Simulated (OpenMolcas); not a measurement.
**A workflow on OH (SMILES [OH])**

Aim: the energy (UHF/pcseg-0), then the energy (CASSCF(3,3)/pcseg-0), then the energy (CASPT2(3,3)/pcseg-0), then the energy (SC-NEVPT2(3,3)/pcseg-0), then a single-point energy (MRCI(3,3)/pcseg-0) of OH. 

The calculation is run with OpenMolcas 26.06.

2 further runs of the same task are left out: 2 set aside as unsound or not needed.

**What is known from experiment.**

The best established values for the free radical concern the A ²Σ⁺–X ²Π transition. Comb-referenced laser-induced fluorescence on a cold molecular beam puts the v = 0 origin of A at 971954529.2 MHz for ¹⁶OH and at 973940524.8 MHz for ¹⁶OD, the latter with errors of 0.021 and 0.062 MHz [1]. These are origins of an effective Hamiltonian written in N². The stretch is softer in A than in X, so zero-point energy lowers the origin by roughly 280 cm⁻¹ in OH and 200 cm⁻¹ in OD relative to the difference between the potential minima.

For OD, a fit to earlier term values gives 32528.873 cm⁻¹, counted from the lowest X level [2]. This is about 42 cm⁻¹ above the beam value because the zero of energy differs.

The rotational constants of A (v = 0) are 508601.5809 ± 0.0053 MHz for OH and 271124.841 ± 0.013 MHz for OD [1]. For X (v = 0), a global fit from earlier work gives 555661.4693 and 296158.6891 MHz [1], while another set based on earlier data has 18.5504 and 9.8831 cm⁻¹ [2]. The two OH values differ by about 0.016 cm⁻¹, probably through the form of the Hamiltonian. The spin-orbit constant of X in OH, also from earlier data, is −139.0746 cm⁻¹ [2].

Hyperfine constants of A (v = 0) come from fits that join the beam lines to earlier splittings. For the proton, b_F is 772.077 ± 0.026 MHz and c is 161.732 ± 0.068 MHz; for the deuteron they are 118.468 ± 0.020 and 24.863 ± 0.056 MHz, with eQq₀ = 0.277 ± 0.026 MHz [1]. The ratios of H to D, near 6.5, are those expected from the nuclear moments.

The D ²Σ⁻ state was measured by vacuum-ultraviolet Fourier-transform absorption in discharges through water vapour and helium. Counted from the lowest X level, its v = 0 and v = 1 origins are 81798.3457 ± 0.0084 and 84361.745 ± 0.033 cm⁻¹ in OH, and 81904.8700 ± 0.0092 and 83813.5024 ± 0.0059 cm⁻¹ in OD [2]. The vibrational intervals are thus 2563.40 and 1908.63 cm⁻¹. In OD, B is 8.22893 ± 0.00045 cm⁻¹ for v = 0 and 8.0568 ± 0.0059 cm⁻¹ for v = 1 [2].

Matrix values are less direct. The OH stretch lies at 3548.5 cm⁻¹ in irradiated, carbon-doped solid argon at 10 K [4]. A harmonic frequency for the free radical should be roughly 190 cm⁻¹ higher, mostly through anharmonicity, with some 20 cm⁻¹ due to the matrix. In solid neon at 7 K, OH from photolysed trace water shows sharp lines at 308 and 283 nm [3], which match the 0–0 and 1–0 bands of A–X.

The most doubtful value for structural comparison is B = 15.201 ± 0.014 cm⁻¹ for D (v = 0) in OH, a locally perturbed level fitted with higher-order terms [2]. It is about two per cent below what mass scaling from OD gives.

Sources

[1] "Precision spectra of $A\, ^2\Sigma^+,v'=0 \leftarrow X\, ^2\Pi_{3/2},v''=0,J''=3/2$ transitions in $^{16}$OH and $^{16}$OD" (2018, arXiv:1805.10194)
[2] "High-resolution one-photon absorption spectroscopy of the $D\,{}^2\Sigma^- \leftarrow X\,{}^2\Pi$ system of radical OH and OD" (2017, arXiv:1709.02509)
[3] "Can neutral and ionized PAHs be carriers of the UV extinction bump and the diffuse interstellar bands?" (2011, arXiv:1108.2972)
[4] "Laboratory experiments on the low temperature formation of carbonaceous grains in the ISM" (2017, arXiv:1710.08445)

The runs below aren't set against these values.

## Step 1: The molecule

OH has 2 atoms, charge 0, and is taken as a doublet. SMILES: `[OH]`. The O1–H2 distance was set to 1.686 Å, away from the relaxed value.

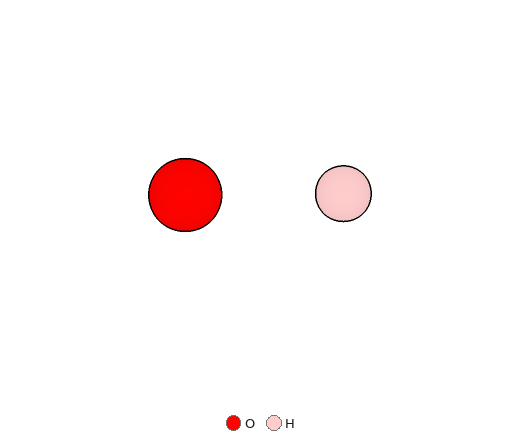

The structure, seen from a chosen angle (oxygen red, hydrogen pink).

## Step 2: The energy at UHF/pcseg-0 (run 1)

Input file geom.xyz:

```xyz
2

O      1.029389    -0.329564     0.531057
H     -0.411770     0.131830    -0.212430
```

Input file step1.input:

```
&GATEWAY
 BasLib
 $CurrDir
 Coord
 geom.xyz
 Basis
 pcseg-0
 Group
 NoSym

&SEWARD

&SCF
 UHF
 Spin
 2
 Scramble
 0.25
 PrOrbitals
 1 1
```

The basis set pcseg-0 is read from a file made from the Basis Set Exchange's data (not shown).

On the command line:

```
export MOLCAS_MEM=1860
pymolcas step1.input > step1.log
```

The log of the run:

```text
--- Start Module: gateway ---
[...]
--- Stop Module: gateway /rc=_RC_ALL_IS_WELL_ ---
--- Start Module: seward ---
[...]
      Basis functions           11
--- Stop Module: seward /rc=_RC_ALL_IS_WELL_ ---
--- Start Module: scf ---
[...]
       Convergence after  28 Iterations
[...]
::    Total SCF energy                                -75.0515637359
[...]
      Total spin, S                                     0.7939607643
[...]
      Total electronic charge=    9.000000
      Total            charge=   -0.000000
[...]
      Dipole Moment (debye):
      Origin of the operator (angstrom)=    0.9440   -0.3022    0.4870
                   X= -5.3508E-01               Y=  1.7134E-01               Z= -2.7608E-01           Total=  6.2601E-01
      Quadrupole Moment (debye*angstrom):
[...]
--- Stop Module: scf /rc=_RC_ALL_IS_WELL_ ---
[...]
```

Wall time 2.1 s (1 thread of Arm Neoverse V1, shared host); peak memory 0.37 GiB.

## Step 3: The energy at CASSCF(3,3)/pcseg-0 (run 2)

geom.xyz is that of step 2.

Input file step2.input:

```
* HO CASSCF

&GATEWAY
 BasLib = $CurrDir
 Coord = geom.xyz
 Basis = pcseg-0
 Group = NoSym

&SEWARD

&RASSCF
 FileOrb = $CurrDir/step1.UnaOrb
 Spin = 2
 Nactel = 3 0 0
 Inactive = 3
 Ras2 = 3
 OrbListing = Nothing
```

The basis set pcseg-0 is read from a file made from the Basis Set Exchange's data (not shown).

On the command line:

```
export MOLCAS_MEM=1860
pymolcas step2.input > step2.log
```

The log of the run:

```text
--- Start Module: gateway ---
[...]
--- Stop Module: gateway /rc=_RC_ALL_IS_WELL_ ---
--- Start Module: seward ---
[...]
      Basis functions           11
--- Stop Module: seward /rc=_RC_ALL_IS_WELL_ ---
--- Start Module: rasscf ---
[...]
      Number of active orbitals                  3
[...]
      Spin quantum number                      0.5
[...]
      Active orbitals                            3
[...]
      Number of CSFs                             8
[...]
      Number of root(s) required                 1
[...]
      Convergence after  9 iterations
[...]
      printout of CI-coefficients larger than  0.05 for root  1
      energy=     -75.109322
      conf/sym  111     Coeff  Weight
             1  2u0  -0.91118 0.83024
             4  udu   0.18452 0.03405
             6  uud   0.10653 0.01135
             8  0u2  -0.35265 0.12436
      Natural orbitals and occupation numbers for root  1
      sym 1:   1.705885   1.000000   0.294115
      ************************************************************************************************************************
      *                                                    Final results                                                     *
[...]
::    RASSCF root number  1 Total energy:    -75.10932174
[...]
      Total electronic charge=    9.000000
      Total            charge=   -0.000000
[...]
      Dipole Moment (debye):
      Origin of the operator (angstrom)=    0.9440   -0.3022    0.4870
                   X= -6.5923E-01               Y=  2.1106E-01               Z= -3.4011E-01           Total=  7.7123E-01
      Quadrupole Moment (debye*angstrom):
[...]
--- Stop Module: rasscf /rc=_RC_ALL_IS_WELL_ ---
[...]
```

Run time: 1.8 s. Hardware: 1 thread of Arm Neoverse V1, shared host; peak memory 0.37 GiB.

## Step 4: The energy at CASPT2(3,3)/pcseg-0 (run 3)

geom.xyz is that of step 3.

Input file step3.input:

```
* HO CASPT2

&GATEWAY
  BasLib = $CurrDir
  Coord = geom.xyz
  Basis = pcseg-0
  Group = NoSym

&SEWARD

&RASSCF
  FileOrb = $CurrDir/step2.RasOrb
  Spin = 2
  Nactel = 3 0 0
  Inactive = 3
  Ras2 = 3
  OrbListing = Nothing

&CASPT2
  Imaginary = 0.1
  Frozen = 1
```

The basis set pcseg-0 is read from a file made from the Basis Set Exchange's data (not shown).

On the command line:

```
export MOLCAS_MEM=1860
pymolcas step3.input > step3.log
```

The log of the run:

```text
--- Start Module: gateway ---
[...]
--- Stop Module: gateway /rc=_RC_ALL_IS_WELL_ ---
[...]
      Basis functions           11
[...]
--- Start Module: rasscf ---
[...]
      Number of active orbitals                  3
[...]
      Spin quantum number                      0.5
[...]
      Active orbitals                            3
[...]
      Number of CSFs                             8
[...]
      Number of root(s) required                 1
[...]
      Convergence after  4 iterations
[...]
      printout of CI-coefficients larger than  0.05 for root  1
      energy=     -75.109322
      conf/sym  111     Coeff  Weight
             1  2u0  -0.91118 0.83025
             4  udu   0.18452 0.03405
             6  uud   0.10653 0.01135
             8  0u2  -0.35265 0.12436
      Natural orbitals and occupation numbers for root  1
      sym 1:   1.705886   1.000000   0.294114
      ************************************************************************************************************************
      *                                                    Final results                                                     *
[...]
::    RASSCF root number  1 Total energy:    -75.10932174
[...]
      Total electronic charge=    9.000000
      Total            charge=   -0.000000
[...]
      Dipole Moment (debye):
      Origin of the operator (angstrom)=    0.9440   -0.3022    0.4870
                   X= -6.5922E-01               Y=  2.1106E-01               Z= -3.4010E-01           Total=  7.7122E-01
      Quadrupole Moment (debye*angstrom):
[...]
--- Stop Module: rasscf /rc=_RC_ALL_IS_WELL_ ---
--- Start Module: caspt2 ---
[...]
 ###    WARNING: User changed nr of frozen orbitals.                         ###
 ###############################################################################
[...]
      E2 (Variational):          -0.0631743762
      Total energy:             -75.1724961126
[...]
      Reference weight:           0.98453
[...]
::    CASPT2 Root  1     Total energy:    -75.17249611
[...]
--- Stop Module: caspt2 /rc=_RC_ALL_IS_WELL_ ---
[...]
```

Run time: 1.8 s. Hardware: 1 thread of Arm Neoverse V1, shared host; peak memory 0.37 GiB.

## Step 5: The energy at SC-NEVPT2(3,3)/pcseg-0 (run 4)

geom.xyz is that of step 4.

Input file step4.input:

```
&GATEWAY
  BasLib=$CurrDir
  Coord=geom.xyz
  Basis=pcseg-0
  Group=NoSym

&SEWARD

&RASSCF
  FileOrb=$CurrDir/step2.RasOrb
  Spin=2
  Nactel=3 0 0
  Inactive=3
  Ras2=3
  OrbListing=Nothing

&CASPT2
  SC-NEVPT2
  Frozen=1
```

The basis set pcseg-0 is read from a file made from the Basis Set Exchange's data (not shown).

On the command line:

```
export MOLCAS_MEM=1860
pymolcas step4.input > step4.log
```

The log of the run:

```text
--- Start Module: gateway ---
[...]
--- Stop Module: gateway /rc=_RC_ALL_IS_WELL_ ---
[...]
      Basis functions           11
[...]
--- Start Module: rasscf ---
[...]
      Number of active orbitals                  3
[...]
      Spin quantum number                      0.5
[...]
      Active orbitals                            3
[...]
      Number of CSFs                             8
[...]
      Number of root(s) required                 1
[...]
      Convergence after  4 iterations
[...]
      printout of CI-coefficients larger than  0.05 for root  1
      energy=     -75.109322
      conf/sym  111     Coeff  Weight
             1  2u0  -0.91118 0.83025
             4  udu   0.18452 0.03405
             6  uud   0.10653 0.01135
             8  0u2  -0.35265 0.12436
      Natural orbitals and occupation numbers for root  1
      sym 1:   1.705886   1.000000   0.294114
      ************************************************************************************************************************
      *                                                    Final results                                                     *
[...]
::    RASSCF root number  1 Total energy:    -75.10932174
[...]
      Total electronic charge=    9.000000
      Total            charge=   -0.000000
[...]
      Dipole Moment (debye):
      Origin of the operator (angstrom)=    0.9440   -0.3022    0.4870
                   X= -6.5922E-01               Y=  2.1106E-01               Z= -3.4010E-01           Total=  7.7122E-01
      Quadrupole Moment (debye*angstrom):
[...]
--- Stop Module: rasscf /rc=_RC_ALL_IS_WELL_ ---
--- Start Module: caspt2 ---
[...]
 ###    WARNING: User changed nr of frozen orbitals.                         ###
 ###############################################################################
[...]
      E2 (Variational):          -0.0612435241
[...]
      E2 (Variational):          -0.0611241661
      Total energy:             -75.1704459026
[...]
      Reference weight:           0.98553
[...]
::    SC-NEVPT2 Root  1     Total energy:    -75.17044590
[...]
--- Stop Module: caspt2 /rc=_RC_ALL_IS_WELL_ ---
[...]
```

Wall time 1.8 s (1 thread of Arm Neoverse V1, shared host); peak memory 0.37 GiB.

## Step 6: The energy at MRCI(3,3)/pcseg-0 (run 5)

geom.xyz is that of step 5.

Input file step5.inp:

```
&GATEWAY
BASLIB=$CurrDir
COORD=geom.xyz
BASIS=pcseg-0
GROUP=NoSym
&SEWARD
&RASSCF
FILEORB=$CurrDir/step2.RasOrb
SPIN=2
NACTEL=3 0 0
INACTIVE=3
RAS2=3
ORBLISTING=Nothing
&MOTRA
LUMORB
FROZEN=1
&GUGA
ELECTRONS=7
SPIN=2
INACTIVE=2
ACTIVE=3
CIALL=1
&MRCI
SDCI
```

The basis set pcseg-0 is read from a file made from the Basis Set Exchange's data (not shown).

On the command line:

```
export MOLCAS_MEM=1860
pymolcas step5.inp > step5.log
```

The log of the run:

```text
--- Start Module: gateway ---
[...]
--- Stop Module: gateway /rc=_RC_ALL_IS_WELL_ ---
[...]
      Basis functions           11
[...]
      Number of active orbitals                  3
[...]
      Spin quantum number                      0.5
[...]
      Active orbitals                            3
[...]
      Number of CSFs                             8
[...]
      Number of root(s) required                 1
[...]
      Convergence after  4 iterations
[...]
      printout of CI-coefficients larger than  0.05 for root  1
      energy=     -75.109322
      conf/sym  111     Coeff  Weight
             1  2u0  -0.91118 0.83025
             4  udu   0.18452 0.03405
             6  uud   0.10653 0.01135
             8  0u2  -0.35265 0.12436
      Natural orbitals and occupation numbers for root  1
      sym 1:   1.705886   1.000000   0.294114
      ************************************************************************************************************************
      *                                                    Final results                                                     *
[...]
::    RASSCF root number  1 Total energy:    -75.10932174
[...]
      Dipole Moment (debye):
      Origin of the operator (angstrom)=    0.9440   -0.3022    0.4870
                   X= -6.5922E-01               Y=  2.1106E-01               Z= -3.4010E-01           Total=  7.7122E-01
      Quadrupole Moment (debye*angstrom):
[...]
      *** WARNING: Default frozen orbitals is overwritten by user input.
      *** Default values:   1
[...]
--- Start Module: guga ---
[...]
--- Stop Module: guga /rc=_RC_ALL_IS_WELL_ ---
--- Start Module: mrci ---
[...]
       (But an ACPF correction will be computed)
       USE THE DEFAULT ACPF G-VALUE GFAC=  0.28571428571428570
[...]
                      CI ENERGY:   -75.17758670
[...]
                ACPF CORRECTION:    -0.00091945
[...]
      Total electronic charge=    9.000000
      Total            charge=    0.000000
[...]
     ACPF CORRECTION:     -0.00091945
[...]
  CI State   1     Total energy:    -75.17758670     QDav:     -0.00129420     QACPF:     -0.00091945
[...]
--- Stop Module: mrci /rc=_RC_ALL_IS_WELL_ ---
[...]
```

It took 1.9 s on 1 thread of Arm Neoverse V1, shared host; peak memory 0.37 GiB.

## Step 7: Summary of results

| quantity | value |
| --- | --- |
| run 1, UHF/pcseg-0: total energy | -75.05156 Eh |
| run 1, UHF/pcseg-0: dipole moment | 0.63 D |
| run 1, UHF/pcseg-0: HOMO energy (highest over α and β) | -13.68 eV |
| run 1, UHF/pcseg-0: LUMO energy (lowest over α and β) | 2.60 eV |
| run 1, UHF/pcseg-0: ⟨S²⟩ | 1.424 |
| run 2, CASSCF(3,3)/pcseg-0: total energy | -75.10932 Eh |
| run 2, CASSCF(3,3)/pcseg-0: dipole moment (CASSCF density) | 0.77 D |
| run 3, CASPT2(3,3)/pcseg-0: total energy | -75.17250 Eh |
| run 3, CASPT2(3,3)/pcseg-0: dipole moment (CASSCF density) | 0.77 D |
| run 4, SC-NEVPT2(3,3)/pcseg-0: total energy | -75.17045 Eh |
| run 4, SC-NEVPT2(3,3)/pcseg-0: dipole moment (CASSCF density) | 0.77 D |
| run 5, MRCI(3,3)/pcseg-0: total energy | -75.17759 Eh |
| run 5, MRCI(3,3)/pcseg-0: dipole moment (CASSCF density) | 0.77 D |

⟨S²⟩ (run 1, UHF/pcseg-0) is 1.42 where a pure doublet has 0.75: the reference is spin-contaminated. The run (run 1, UHF/pcseg-0) may have ended on a state above the lowest.
